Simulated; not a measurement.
**Run report: Co₁₄O₁₃F, single-point calculation (part 1 of 3)**

System: Co₁₄O₁₃F (defect cell, 28 atoms in the cell).
Method: DFT, PBE, plane waves, PAW, Ueff = 3.32 eV on Co d, spin-polarised.

The structure derives from a Materials Project entry. Figures and captions count atoms from 1; the log counts them from 0 in places.

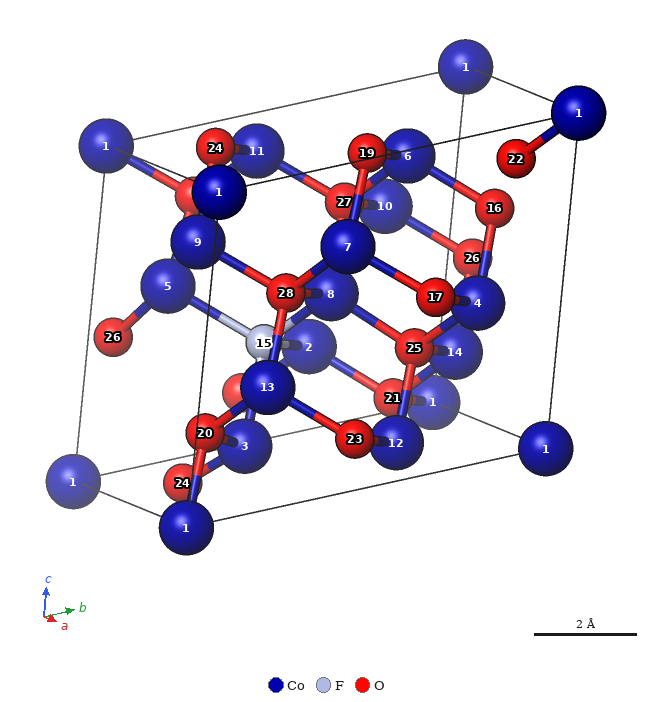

*The structure (ball-and-stick view of the cell of the calculation, seen slightly off an axis; atoms are numbered from 1 in the order of the input). An atom can appear more than once, as a periodic image.*

Near neighbours in the periodic cell (some may lie outside the picture): Co has 4 O at 1.95 to 2.01 Å; Co has 1 F at 2.10 to 2.20 Å and 3 O at 1.93 to 1.97 Å; F has 4 Co at 2.10 to 2.20 Å; O has 4 Co at 1.93 to 2.01 Å.

**Key numbers**

| quantity | value |
| --- | --- |
| outcome | converged |
| electrons treated | 323 |
| free energy | −79922.7329 eV |
| Fermi energy | 11.168 eV |
| gap on the k-point mesh | none (metallic) |
| net moment of the cell | 0.56 μB |
| integrated absolute moment | 38.73 μB |
| largest force (length of the vector) | 0.023 eV/Å |
| hardware | 4 threads of Oxide Virtual Turin-like (Zen 5), 32 GiB of memory available, shared host |
| wall time | 73 s (CPU time 4.1 min) |
| peak memory | 1.8 GiB |

**Notes**

Settings chosen away from the usual ones: scf.occupations.method set to methfessel_paxton (from gaussian); scf.occupations.width set to 0.2 (from 0.01). These settings are looser than, or depart from, a standard set-up, so the numbers are not reference values for this system. The program warns: the state was not tested for a lower one.

**The input**
```yaml
crystal:
  lattice:
    - [-3.2732647869, 3.7796406117, 5.2804256535]
    - [-1.6366323935, -4.7245507647, 5.2804256535]
    - [4.9098971804, 0.9449101529, 5.2804256535]
  atoms:
    - { symbol: Co, position: [0.9983102125, 0.9983102125, 0.9983102125], spin: -2.64 }
    - { symbol: Co, position: [0.1195377723, 0.5908535997, 0.2776579289], spin: -2.64 }
    - { symbol: Co, position: [0.5908535997, 0.2776579289, 0.1195377723], spin: -2.64 }
    - { symbol: Co, position: [0.7158871466, 0.8584165321, 0.4262890633], spin: -2.64 }
    - { symbol: Co, position: [0.2776579289, 0.1195377723, 0.5908535997], spin: -2.64 }
    - { symbol: Co, position: [0.4262890633, 0.7158871466, 0.8584165321], spin: -2.64 }
    - { symbol: Co, position: [0.8584165321, 0.4262890633, 0.7158871466], spin: -2.64 }
    - { symbol: Co, position: [0.5084392874, 0.5084392874, 0.5084392874], spin: 2.64 }
    - { symbol: Co, position: [0.6433924032, 0.0704080186, 0.7840459577], spin: 2.64 }
    - { symbol: Co, position: [0.0704080186, 0.7840459577, 0.6433924032], spin: 2.64 }
    - { symbol: Co, position: [0.21400662, 0.3560717029, 0.928739183], spin: 2.64 }
    - { symbol: Co, position: [0.7840459577, 0.6433924032, 0.0704080186], spin: 2.64 }
    - { symbol: Co, position: [0.928739183, 0.21400662, 0.3560717029], spin: 2.64 }
    - { symbol: Co, position: [0.3560717029, 0.928739183, 0.21400662], spin: 2.64 }
    - { symbol: F, position: [0.3755633949, 0.3755633949, 0.3755633949] }
    - { symbol: O, position: [0.5213975581, 0.9454586014, 0.661028927] }
    - { symbol: O, position: [0.9454586014, 0.661028927, 0.5213975581] }
    - { symbol: O, position: [0.0895616764, 0.2328434204, 0.8060997577] }
    - { symbol: O, position: [0.661028927, 0.5213975581, 0.9454586014] }
    - { symbol: O, position: [0.8060997577, 0.0895616764, 0.2328434204] }
    - { symbol: O, position: [0.2328434204, 0.8060997577, 0.0895616764] }
    - { symbol: O, position: [0.8746185492, 0.8746185492, 0.8746185492] }
    - { symbol: O, position: [0.0174432499, 0.4462184954, 0.1600064253] }
    - { symbol: O, position: [0.4462184954, 0.1600064253, 0.0174432499] }
    - { symbol: O, position: [0.5893741319, 0.7338113356, 0.3045144987] }
    - { symbol: O, position: [0.1600064253, 0.0174432499, 0.4462184954] }
    - { symbol: O, position: [0.3045144987, 0.5893741319, 0.7338113356] }
    - { symbol: O, position: [0.7338113356, 0.3045144987, 0.5893741319] }
  host:
    lattice:
      - [1.6366323935, 0.9449101529, 5.2804256535]
      - [-1.6366323935, 0.9449101529, 5.2804256535]
      - [0.0, -1.8898203059, 5.2804256535]
    atoms:
      - { symbol: Co, position: [0.9994849438, 0.9994849438, 0.9994849438] }
      - { symbol: Co, position: [0.4994850758, 0.4994850758, 0.4994850758] }
      - { symbol: O, position: [0.3755146226, 0.3755146226, 0.3755146226] }
      - { symbol: O, position: [0.8755147077, 0.8755147077, 0.8755147077] }
basis:
  ecutwfc: 420
  xc_grid: 2
kpoints:
  mp_grid: { grid: [2, 2, 2], shift: [0.5, 0.5, 0.5] }
hamiltonian:
  xc: pbe
  hubbard: { sites: [{ species: Co, l: d, u_eff: 3.32 }] }
scf:
  occupations: { method: methfessel_paxton, width: 0.2 }
output:
  forces: true
  eigenvalues: true
magnetization:
  spin_polarized: true
```

Launched with:
```bash
dft run input.yaml --threads 4 --pin off --max-ram 10240MiB --backend cpu --events-out ev --progress --plain --runs-dir out
```

**What the program printed**
```
Co: projections on atomic orbitals take those of the free atom [Ne] 3s2 3p6 3d7 4s2, of charge +0.00 (hamiltonian.pseudopotentials.projection_atoms); the dataset's partial waves leave at most 1.4e-6 of an orbital's norm unspanned inside its sphere
F: projections on atomic orbitals take those of the free atom [He] 2s2 2p5, of charge +0.00 (hamiltonian.pseudopotentials.projection_atoms); the dataset's partial waves leave at most 1.6e-8 of an orbital's norm unspanned inside its sphere
O: projections on atomic orbitals take those of the free atom [He] 2s2 2p4, of charge +0.00 (hamiltonian.pseudopotentials.projection_atoms); the dataset's partial waves leave at most 1.9e-8 of an orbital's norm unspanned inside its sphere
Engine: dft, x86_64-unknown-linux-gnu
Pseudopotentials: kind: paw
Pseudopotential: Co, paw, valence charge 17, recommended cutoff 420 eV (normal), Co.paw
Pseudopotential: F, paw, valence charge 7, recommended cutoff 420 eV (normal), F.paw
Pseudopotential: O, paw, valence charge 6, recommended cutoff 420 eV (normal), O.paw
Functional definition: PBE
  parameter kappa = 0.804
  parameter beta = 0.06672455060314922
  exchange = pbe_x(kappa = kappa, mu = beta*pi^2/3)
  correlation = pbe_c(beta = beta)
Crystal: 28 atoms, lattice volume = 342.973 Å³
Basis set: ecut = 420 eV, 6737 PW (Γ), exchange–correlation on 100×100×100 points (8 copies of the dense FFT grid, shifted against one another)
Bands: 216, of which v1, the nominal top of the filled ones, is band 162 counted from 1 (161 counted from 0)
Symmetry: 3 space group operations
Space group: R3 (ITA 146), of the structure as read, at distance tolerance 7.0e-5 Å
Magnetic group: BNS 146.10 (UNI 1240), of the structure as read, at distance tolerance 7.0e-5 Å
k-points: 2 of 8 (time reversal used)
Non-local potential: Co, projectors of the file, l = 0: 3, l = 1: 2, l = 2: 3, l = 3: 1
Non-local potential: F, projectors of the file, l = 0: 2, l = 1: 2, l = 2: 1
Non-local potential: O, projectors of the file, l = 0: 2, l = 1: 2, l = 2: 1
PAW form: soft (Blöchl's): semilocal exchange-correlation on the pseudo side does not see the compensation charge
PAW one-centre angular grid: Co, 590 points (default); XC on 64 Gauss nodes
PAW one-centre angular grid: F, 110 points (default); XC on 64 Gauss nodes
PAW one-centre angular grid: O, 110 points (default); XC on 64 Gauss nodes
Initial density: superposition of atomic densities (chi_scale 0.1, normalization cell, long waves kept (reshape's long-wave potential 0.35 eV rms))
Starting moments: Σ|m| = 36.96 μB on 14 of 28 sites
Starting magnetic order: compensated ferrimagnet; no operation exchanges its spin sublattices
Initial wavefunctions: pseudopotential atomic-orbital guess
Functional: x = pbe(κ = 0.804, μ = 0.2195149727645171), c = pbe(β = 0.06672455060314922)
```
